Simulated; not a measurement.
**Single-point calculation of NiO₂**

System: NiO₂ (C2/m, 3 atoms in the cell).
Method: DFT PBE+U, scalar-relativistic, plane waves, PAW, Ueff = 7.2 eV on Ni d, spin-polarised.

The structure derives from an entry of the Crystallography Open Database. Figures and captions count atoms from 1; the log counts them from 0 in places.

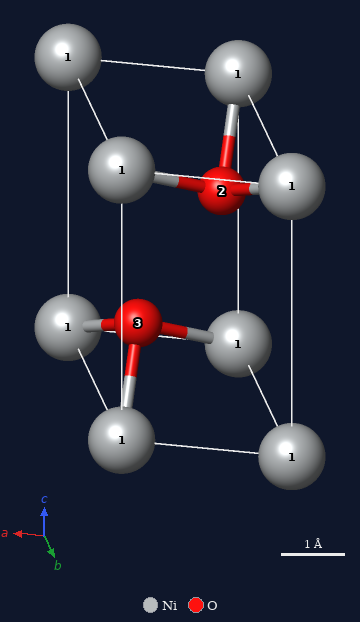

*The structure as given in the input (ball-and-stick view of the reduced cell, seen at an oblique angle; atoms are numbered from 1 in the order of the input).*

Summary

- outcome: converged
- space group (tolerance 0.01 Å): C2/m (12)
- electrons treated: 30
- free energy: −6967.9716 eV
- Fermi energy: 7.407 eV
- gap on the k-point mesh: none (metallic)
- net moment of the cell: 0.00 μB
- integrated absolute moment: 2.05 μB
- pressure: 1.42 GPa
- largest force (length of the vector): 0.910 eV/Å
- hardware: 4 threads of AMD EPYC (Zen 3), 32 GiB of memory available, shared host
- wall time: 6.9 s (CPU time 25 s)
- peak memory: 0.62 GiB

The input
```yaml
crystal:
  lattice:
    - [2.4376995568, -1.4070497442, 0.0]
    - [2.4376995568, 1.4070497442, 0.0]
    - [-1.6073197078, 0.0, 4.5253091771]
  atoms:
    - { symbol: Ni, position: [0.0, 0.0, 0.0], spin: 4.0 }
    - { symbol: O, position: [0.738, 0.738, 0.231] }
    - { symbol: O, position: [0.262, 0.262, 0.769] }
basis:
  ecutwfc: 420
  ecutrho_ratio: 4
kpoints:
  mp_grid: { grid: [12, 12, 6] }
hamiltonian:
  xc: pbe
  hubbard: { sites: [{ species: Ni, l: d, u_eff: 7.2 }] }
scf:
  occupations: { method: gaussian, width: 0.05 }
  lower_state_search: "off"
output:
  forces: true
  stress: true
  eigenvalues: true
  populations: true
  hubbard: { sites: [{ species: Ni, l: d }] }
magnetization:
  spin_polarized: true
checkpoint:
  read: start.run
  write: ck
  compress: false
  write_wavefunctions: false
  write_every: 100000
```

Command:
```bash
dft run input.yaml --threads 4 --pin off --max-ram 9216MiB --backend cpu --events-out ev --progress --plain --runs-dir out
```

The program's output
```
Ni: projections on atomic orbitals take those of the free atom [Ne] 3s2 3p6 3d8 4s2, of charge +0.00 (hamiltonian.pseudopotentials.projection_atoms); the dataset's partial waves leave at most 1.6e-6 of an orbital's norm unspanned inside its sphere
O: projections on atomic orbitals take those of the free atom [He] 2s2 2p4, of charge +0.00 (hamiltonian.pseudopotentials.projection_atoms); the dataset's partial waves leave at most 1.9e-8 of an orbital's norm unspanned inside its sphere
Engine: dft, x86_64-unknown-linux-gnu
Pseudopotentials: kind: paw
Pseudopotential: Ni, paw, valence charge 18, recommended cutoff 420 eV (normal), Ni.paw
Pseudopotential: O, paw, valence charge 6, recommended cutoff 420 eV (normal), O.paw
Functional definition: PBE
  parameter kappa = 0.804
  parameter beta = 0.06672455060314922
  exchange = pbe_x(kappa = kappa, mu = beta*pi^2/3)
  correlation = pbe_c(beta = beta)
Crystal: 3 atoms, lattice volume = 31.043 Å³
Basis set: ecut = 420 eV, 613 PW (Γ), exchange–correlation on 40×40×72 points (8 copies of the dense FFT grid, shifted against one another)
Bands: 21, of which v1, the nominal top of the filled ones, is band 15 counted from 1 (14 counted from 0)
Symmetry: 4 space group operations
Space group: C2/m (ITA 12), of the structure as read, at distance tolerance 3.1e-5 Å
Magnetic group: BNS 12.58 (UNI 65), of the structure as read, at distance tolerance 3.1e-5 Å
k-points: 242 of 864
Non-local potential: Ni, projectors of the file, l = 0: 3, l = 1: 2, l = 2: 3, l = 3: 1
Non-local potential: O, projectors of the file, l = 0: 2, l = 1: 2, l = 2: 1
PAW form: soft (Blöchl's): semilocal exchange-correlation on the pseudo side does not see the compensation charge
PAW one-centre angular grid: Ni, 590 points (default); XC on 64 Gauss nodes
PAW one-centre angular grid: O, 110 points (default); XC on 64 Gauss nodes
Initial density: read from a saved state, or passed on in memory by an earlier SCF of this step, an earlier step, the calling program or the single point that the run made first
Starting moments: Σ|m| = 4 μB on 1 of 3 sites; this step starts from the density that it was given
Initial wavefunctions: pseudopotential atomic-orbital guess
Functional: x = pbe(κ = 0.804, μ = 0.2195149727645171), c = pbe(β = 0.06672455060314922)
iter 1 solved again at ethr=1.51e-6 eV; its pass at ethr=3.10e-3 eV (dr2=4.54e-4 eV) is discarded
SCF iter   1: F=—  HF=-6967.971506 eV  |F-HF|=—  |Δ(HF+E_count)|=         —  Δρ=1.68e-3 (↑1.68e-3 ↓7.22e-6)  dr2=5.12e-4  dr2_m=2.01e-4  M=-0.000 μB ∫|m|=2.023 μB  β_m=0.30  ethr=1.51e-6  ⟨swp⟩=3.1  Hψ=66487  notcnv=0
preconditioner: auto → none  [metal: Δε(μ)=0.010 eV  Ē_g=16.300 eV  σ=0.050 eV  W_gap=0.11  n_scr=8 (ndim 8)  ℏωp=31.3 eV  f_vac=0.140  D(μ)=0.32/eV (n_scr^D=0)]
SCF iter   2: F=—  HF=-6967.971558 eV  |F-HF|=—  |Δ(HF+E_count)|=   5.29e-5  Δρ=1.22e-3 (↑7.33e-4 ↓1.22e-3)  dr2=5.62e-4  dr2_m=1.02e-4  M=-0.000 μB ∫|m|=2.024 μB  β_m=0.26  ethr=1.51e-6  ⟨swp⟩=2.1  Hψ=14368  notcnv=0
SCF iter   3: F=—  HF=-6967.971507 eV  |F-HF|=—  |Δ(HF+E_count)|=   5.13e-5  Δρ=1.01e-3 (↑1.01e-3 ↓3.10e-4)  dr2=8.08e-5  dr2_m=1.17e-4  M=-0.000 μB ∫|m|=2.026 μB  β_m=0.08  ethr=1.51e-6  ⟨swp⟩=2.5  Hψ=14092  notcnv=0
SCF iter   4: F=—  HF=-6967.971519 eV  |F-HF|=—  |Δ(HF+E_count)|=   1.18e-5  Δρ=7.65e-4 (↑7.65e-4 ↓4.31e-4)  dr2=2.31e-5  dr2_m=9.09e-5  M=-0.000 μB ∫|m|=2.027 μB  β_m=0.14  ethr=2.69e-7  ⟨swp⟩=1.0  Hψ=10164  notcnv=0
SCF iter   5: F=—  HF=-6967.971572 eV  |F-HF|=—  |Δ(HF+E_count)|=   5.28e-5  Δρ=4.53e-4 (↑4.53e-4 ↓3.77e-4)  dr2=5.32e-6  dr2_m=4.48e-5  M=-0.000 μB ∫|m|=2.033 μB  β_m=0.18  ethr=7.70e-8  ⟨swp⟩=1.5  Hψ=12827  notcnv=0
SCF iter   6: F=—  HF=-6967.971628 eV  |F-HF|=—  |Δ(HF+E_count)|=   5.62e-5  Δρ=1.79e-4 (↑1.52e-4 ↓1.79e-4)  dr2=4.67e-7  dr2_m=7.61e-6  M=-0.000 μB ∫|m|=2.043 μB  β_m=0.46  ethr=1.77e-8  ⟨swp⟩=2.0  Hψ=16236  notcnv=0
SCF iter   7: F=—  HF=-6967.971641 eV  |F-HF|=—  |Δ(HF+E_count)|=   1.31e-5  Δρ=7.09e-5 (↑5.09e-5 ↓7.09e-5)  dr2=1.01e-7  dr2_m=1.02e-6  M=-0.000 μB ∫|m|=2.051 μB  β_m=0.72  ethr=1.56e-9  ⟨swp⟩=3.0  Hψ=18904  notcnv=0
iter 8 did not close the SCF: its close was put off for a magnetic moment that had not settled (scf_convergence_deferred on its scf_iter line)
SCF iter   8: F=-6967.971642 eV  HF=-6967.971642 eV  |F-HF|=3.87e-8  |Δ(HF+E_count)|=   1.08e-6  Δρ=1.65e-5 (↑1.65e-5 ↓1.63e-5)  dr2=7.09e-8  dr2_m=4.65e-8  M=-0.000 μB ∫|m|=2.052 μB  β_m=0.69  ethr=3.33e-10  ⟨swp⟩=5.7  Hψ=44213  notcnv=0
SCF iter   9: F=-6967.971642 eV  HF=-6967.971642 eV  |F-HF|=4.75e-10  |Δ(HF+E_count)|=   2.26e-8  Δρ=5.30e-6 (↑5.30e-6 ↓5.03e-6)  dr2=5.88e-9  dr2_m=4.32e-9  M=-0.000 μB ∫|m|=2.052 μB  ethr=2.36e-10  ⟨swp⟩=3.0  Hψ=39126  notcnv=0
SCF 1 converged in 9 iterations: F = -6967.971642 eV  dr2 = 5.88e-9
  greatest PAW one-centre occupation: 1.000 electrons in one spin orbital (limit 2), on the Ni atom at site 0 (counted from 0), in its partial waves of l = 1
SCF converged after 9 iterations
Magnetization: -0.0000 μB (15.0000 up, 15.0000 down)
Absolute magnetization: 2.0508 μB (∫|ρ↑−ρ↓|, with the PAW one-centre terms)
Spin contamination: 0.5947 ħ² per cell (⟨S²⟩ above its minimum at these occupations)
Per-site moments (μB) at R_I (Å): [(0.9682734767162323, 0.7929387996229055), (-0.4544037169631491, 0.7929387996229055), (-0.454403716963149, 0.7929387996229055)]
Free energy (F): -6967.971642 eV
Harris-Foulkes:  -6967.971642 eV  (|F-HF|=4.75e-10)
Internal energy: -6967.971242 eV  (E = F + TS)
E sigma→0 (E₀):  -6967.971442 eV
Entropy (-TS):   -0.000400 eV (-0.133 meV/atom)
Fermi energy:    7.407388 eV
--- Per-component energies (eV) ---
  E_band       = -511.450229
  E_kinetic    = 620.071939
  E_local      = -5710.885654  (includes V_loc(G=0)·N_el)
  E_nonlocal   = 726.821895
  E_hartree    = 2375.392622
  E_xc         = -229.495553
  E_vxc        = -293.788136  (∫ρ·V_xc dr)
  E_hubbard    = 2.705338  (on-site DFT+U / exact-exchange correction)
  E_vhub       = -24.032748  (the Hubbard potential's part of the band-sum identity)
  E_paw        = -1937.018369  (= ΣΔE_a)
  E_vpaw       = -580.421837  (= ΣTr[D̂ρ^β])
  E_aug_tail   = 0.005051  (compensation charges beyond the density's cutoff)
  E_ewald      = -2815.568510
  E_smearing   = -0.000400  (= −TS)
  E_closure    = 0.000000  (closes the sum)
  Σ components = -6967.971642   (vs F -6967.971642, Δ=0.00e0)
--- Forces (eV/Å), atoms counted from 1 ---
  atom   1  Ni     0.00000000     0.00000000     0.00000000
  atom   2  O      0.21675168     0.00000000    -0.88395727
  atom   3  O     -0.21675168     0.00000000     0.88395727
  max |Σ_I F_I| component: 2.78e-17 eV/Å
--- Stress (GPa, compression-positive) ---
        4.408355       0.000000       2.327616
        0.000000       6.175123       0.000000
        2.327613       0.000000      -6.309130
  P = ⅓ Tr σ = 1.4248 GPa (14.248 kbar)
--- Band table (eV; the first three rows and the last of 484) ---
  k-point 0 ↑: bands = ["-96.9398", "-57.3161", "-57.3105", "-57.2046", "-11.2587", "-9.2134", "0.1214", "0.6705", "0.7225", "2.0082", "2.0286", "5.0904", "6.9588", "7.0417", "7.4704", "8.6111", "8.7339", "14.8345", "18.3793", "23.1152", "26.8425"]
  k-point 1 ↑: bands = ["-96.9398", "-57.3161", "-57.3105", "-57.2046", "-11.2081", "-9.2973", "0.2408", "0.6723", "0.7251", "2.0098", "2.0301", "5.1450", "6.9295", "7.0197", "7.1722", "8.6279", "8.7575", "15.1937", "18.3217", "23.0937", "26.9463"]
  k-point 2 ↑: bands = ["-96.9399", "-57.3161", "-57.3105", "-57.2046", "-11.0935", "-9.4767", "0.4882", "0.6758", "0.7301", "2.0132", "2.0330", "5.3475", "6.5012", "6.8731", "6.9766", "8.6599", "8.8026", "16.0206", "18.0570", "23.1006", "27.1715"]
  k-point 241 ↓: bands = ["-95.6375", "-56.0771", "-56.0706", "-55.9297", "-10.2000", "-10.1743", "0.0848", "1.9954", "2.5783", "2.8776", "4.3191", "4.3394", "5.0035", "5.0253", "5.1743", "10.3385", "10.5944", "19.5775", "20.1137", "22.0575", "23.8895"]
Occupation matrices written to [file]
--- Löwdin populations: 3 sites ---
  site symbol       q [e]    m [muB]
     0     Ni     16.7377     1.0252
     1      O      6.5717    -0.5202
     2      O      6.5717    -0.5202
  spilling = 0.003964 (of n_electrons = 30.000000)
--- Occupation matrices: 1 shell (run DFT+U table (all-electron-ortho-atomic); ε = 4.78e-3) ---
  Ni0 d_3D: site group C2h (2/m)
  Ni0 d_3D up     Tr n = 4.5955  λ = 0.799 0.816 0.992 0.994 0.994  [yz 0.64 (Eg 1.00) Bg(1.00) | xz 0.62 (Eg 1.00) Ag(1.00) | 3× z2 0.33 (T2g 1.00) Ag(0.67)]
  Ni0 d_3D dn     Tr n = 3.5833  λ = 0.286 0.303 0.998 0.998 0.998  [xz 0.65 (Eg 1.00) Ag(1.00) | yz 0.67 (Eg 1.00) Bg(1.00) | 3× z2 0.33 (T2g 1.00) Ag(0.67)]
  Tr n, λ and their labels are of the run-group-symmetrised matrices; stabiliser: 4 of 8 elements of G0×{1,Θ} (closed), max defect 1.1e-15 at τ = 1.0e-3
```

File populations.tsv
```
# site	symbol	l	j	q_up	q_dn
# orbitals = lowdin
# n_electrons = 30.000000
# spilling = 0.003964
# projection_atom_Ni: [Ne] 3s2 3p6 3d8 4s2
# projection_atom_O: [He] 2s2 2p4
0	Ni	0_3S	-	0.998238	0.998359
0	Ni	0_4S	-	0.252768	0.229713
0	Ni	1_3P	-	2.999364	2.999467
0	Ni	2_3D	-	4.631109	3.628708
1	O	0_2S	-	0.950799	0.939271
1	O	1_2P	-	2.074964	2.606646
2	O	0_2S	-	0.950799	0.939271
2	O	1_2P	-	2.074964	2.606646
```

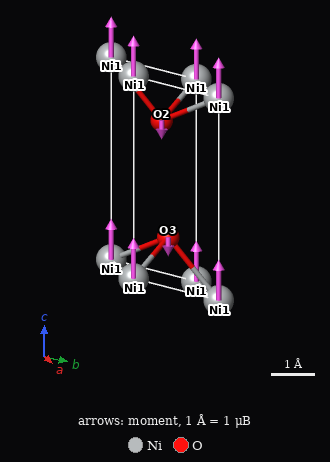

*Magnetic moments of the sites as pink arrows (ball-and-stick view of the reduced cell, seen slightly off an axis; atoms are numbered from 1 in the order of the input); small moments hardly show. The run is collinear, so the axis drawn is arbitrary.*

Site moments: Ni1 (0.97 μB); O2, O3 (−0.45 μB). They are counted near the atoms and needn't add up to the moment of the cell.

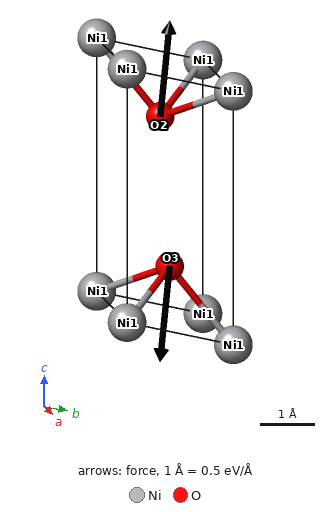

*Forces on the atoms as black arrows (ball-and-stick view of the reduced cell, seen slightly off an axis; atoms are numbered from 1 in the order of the input).*

The largest act on O2, O3 (0.91 eV/Å). The geometry is not a stationary point of this energy.

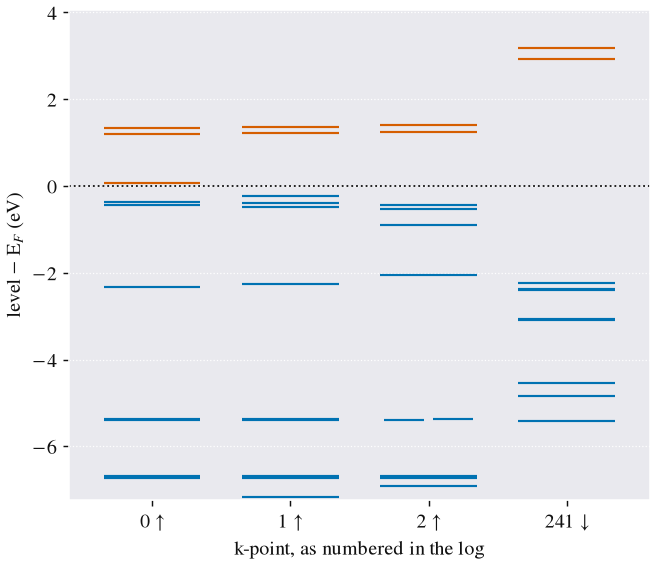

*Kohn–Sham levels near the Fermi level (dotted) at the few k-points that the log prints; levels within 0.02 eV of each other stand side by side.*

The system is metallic on the full mesh.
